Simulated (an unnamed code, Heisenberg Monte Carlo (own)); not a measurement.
**EuSe: the spin model worked by hand**

Task: from a short table of exchange couplings for EuSe, derive the molecular field and what follows from it.

Main program and level: unnamed code; PBE with U = 6 eV on Eu f; plane-wave spin-polarised DFT, collinear, PAW, exchange couplings from one run's states; PAW set soft_1.

### 1. Starting point

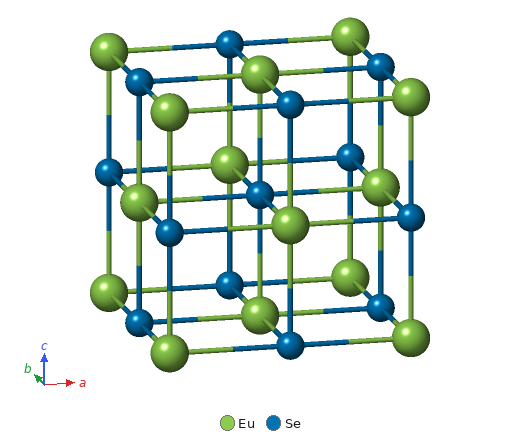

Start, viewed slightly off an axis; europium green, selenium blue. This picture shows the conventional cell, with its axes. Some periodic images of atoms are drawn too.

### 2. Given

The input, input.yaml:

```yaml
crystal:
  lattice:
    - [0.0, 3.0955, 3.0955]
    - [3.0955, 0.0, 3.0955]
    - [3.0955, 3.0955, 0.0]
  atoms:
    - { symbol: Eu, position: [0.0, 0.0, 0.0], spin: 6.9 }
    - { symbol: Se, position: [0.5, 0.5, 0.5] }
magnetization:
  spin_polarized: true
kpoints:
  mp_grid: { grid: [6, 6, 6] }
  band_path:
    path:
      - [0.0, 0.0, 0.0]
      - [0.5, 0.0, 0.5]
      - [0.625, 0.25, 0.625]
      - [0.375, 0.375, 0.75]
      - [0.0, 0.0, 0.0]
      - [0.5, 0.5, 0.5]
      - [0.5, 0.25, 0.75]
    npoints: 11
hamiltonian:
  xc: pbe
  hubbard:
    sites: [{ species: Eu, l: f, u_eff: 6.0 }]
    projectors: ortho-atomic
  pseudopotentials: { kind: paw, paw: { folder: soft_1 } }
scf:
  occupations: { method: fermi_dirac, width: 0.05 }
  lower_state_search: "off"
output:
  write_bands: true
  eigenstates:
    nscf_kmesh: { grid: [10, 10, 10] }
    top_band: c51
    exchange_couplings: { magnetic: [{ species: Eu }] }
checkpoint:
  read: ground.run
```

Started as:

```sh
$ dft run input.yaml --threads 4 --pin off --max-ram 8192MiB --backend cpu --events-out ev --progress --plain --runs-dir out
```

Numbers of over 12 decimals in the logs are rounded to 6 here.

Output:

```text
[...]
k-point 0 ↑: bands = [... 13 lower, 7.8456, 7.9960, 7.9960, 7.9960, 9.0868, 9.0868, 9.0868, 10.9473, ... 3 higher]
  k-point 1 ↑: bands = [... 13 lower, 7.8612, 7.9645, 7.9645, 7.9971, 8.4096, 8.6263, 8.6263, 11.5123, ... 3 higher]
  k-point 2 ↑: bands = [... 13 lower, 7.8838, 7.9104, 7.9104, 7.9993, 8.0525, 8.1122, 8.1122, 12.1096, ... 3 higher]
  k-point 15 ↓: bands = [... 13 lower, 11.5611, 14.1129, 14.2160, 15.1479, 15.9827, 16.2788, 17.7950, 18.2537, ... 3 higher]
Occupation matrices written to <dir>
[key lines of the parts left out:]
SCF converged after 2 iterations
Magnetization: 7.0000 μB (20.0000 up, 13.0000 down)
Free energy (F): -14239.831090 eV
Fermi energy:    9.436090 eV
```

Elapsed: 3 min, on 4 threads of Arm Neoverse N1, shared host; peak memory 3.1 GiB; 11 min of CPU time.

This run about the ferromagnetic state, at constrained moments, gave the couplings below. The convention is E = −Σ J_ij e_i·e_j over ordered pairs of unit vectors, so every pair counts twice and J > 0 favours parallel moments. The Eu atoms that carry the moments see the same couplings, so one of them stands for all; s is +1 for neighbours whose moment is parallel in this state and −1 for opposed ones.

```csv
distance (Å),neighbours z,s,J (meV)
4.38,12,+1,0.314
6.19,6,+1,-0.159
```

Shells beyond 6.19 Å are left out: from this cut on the running sum stays, over the next shells, within 2.5 % of the sum out to 10.7 Å, so closeness to the program's value is partly built in; the exercise shows the formula.

### 3. Mean-field temperature

Replace the neighbours of one spin by their thermal mean, ⟨e_j⟩ = s_j m ẑ. Since each pair enters the energy twice, the spin feels E = −h e_z with h = 2 J₀ m and J₀ = Σ z s J. A classical unit vector in this field has m = L(h/k_BT), and the Langevin function starts as L(x) ≈ x/3. A solution with m ≠ 0 first appears where 2 J₀/(3 k_BT) = 1.

| distance (Å) | z × s × J | term (meV) | running J₀ (meV) | 2 J₀/3k_B (K) |
| --- | --- | --- | --- | --- |
| 4.38 | 12 × (+1) × (0.314) | 3.77 | 3.77 | 29.2 |
| 6.19 | 6 × (+1) × (-0.159) | -0.954 | 2.81 | 21.8 |

With k_B = 0.08617 meV/K: T = 2 × 2.814 / (3 × 0.08617) = 21.8 K. The program, summing all shells, gives 22.1 K.

### 4. A magnon energy

A small precession e_i ∝ exp(iq·R_i) about the ferromagnet obeys ħω(q) = (2g/μ)[J(0) − J(q)], without damping, with g = 2, μ = 6.997 the moment in Bohr magnetons that a rotation carries, and J(q) = Σ J cos(q·R). At the point X, q = (0.500, 0.000, 0.500) in fractions of the reciprocal vectors:

| distance (Å) | z | Σ cos(q·R) | (z − Σ cos) × J (meV) |
| --- | --- | --- | --- |
| 4.38 | 12 | -4.00 | 5.02 |
| 6.19 | 6 | 6.00 | 0 |

The sum is 5.02 meV, so ħω = 4 × 5.024 / 6.997 = 2.87 meV. The program's branch has 2.88 meV there.

### 5. Spin-wave stiffness

For small q, 1 − cos(q·R) ≈ (q·R)²/2, and the mean over directions gives q²R²/6. So ħω = D q² with D = (4/μ) Σ z J R²/6 = 3.40 meV Å² from the listed shells; the program's fit gives 3.46 meV Å². The two agree.

### 6. A check against total energies

The energy of a collinear order is −Σ z s J a spin, with the signs s of that order. Summed by program over every pair out to 10.7 Å, against the free energies of self-consistent runs at a smearing of 0.05 eV (meV a magnetic atom, above «ferro +»; q in fractions of the reciprocal vectors of the smallest cell):

| typed order | from the couplings | self-consistent | largest moment (μB) |
| --- | --- | --- | --- |
| antiferro q=(0,0,1/2) +− | 1.86 | 1.09 | 6.90 |
| antiferro q=(0,1/2,1/2) +− | 5.02 | 4.63 | 6.90 |

### 7. What came out

| Item | Value |
| --- | --- |
| J₀ from the table | 2.81 meV |
| mean-field temperature by hand | 21.8 K |
| mean-field temperature of the program | 22.1 K |
| magnon at X, by hand and by the program | 2.87 and 2.88 meV |
| spin-wave stiffness, by hand and by the program | 3.40 and 3.46 meV Å² |

In words: The table gives J₀ = 2.81 meV and a mean-field temperature of 21.8 K, 1.3 % from the program's value. Summed by distance, the neighbours at 4.38 Å support the order most, with 3.77 meV. The negative terms, 1 of 2, work against the order and lower J₀ by 0.954 meV together. The couplings miss the energies of the other orders by up to 70 %; leaving out the last 1 Å of pairs moves the sums by under 0.01 meV. Fluctuations lower the estimate: 13.8 K by Tyablikov, 15.2 K by Monte Carlo (own code), smoothed heat-capacity peak and 16.5 K by its susceptibility peak, against 22.1 K in mean field.

Caveats: This exercise is set only for crystals whose listed pairs give the program's mean-field value within 4 %, so that agreement is no test of the method. Temperatures are for classical spins of fixed length. Couplings of f moments are uncertain: rigid ones can be several times the constrained ones, and both can miss. Leaving out the upper third of the empty bands moves the rigid couplings of this run by 25 % of the largest, so the sums are far from converged. The cell is a database entry; whether it is the phase that this substance takes at low temperature was not checked, so the results belong to this structure alone. The program's own search for lower states was off in the run that this rests on. The 4f shell is half filled, so it carries no orbital moment to first order.

[Logs and program files are shortened in this print: banners, set-up blocks, solver, clock and traceback lines can be left out without a mark of their own.]

[Logs are printed without paths, hosts, clocks, repeated set-up lines and the standing remarks that a program may print on its own settings, such as how far it seeks lower states.]

[Hosts, paths, dates, database ids (printed as entryN), source tags and the programs' standing remarks are cut or masked in the printed files.]

[Where a cell is said to come from a database of computed structures, the database is the Materials Project.]
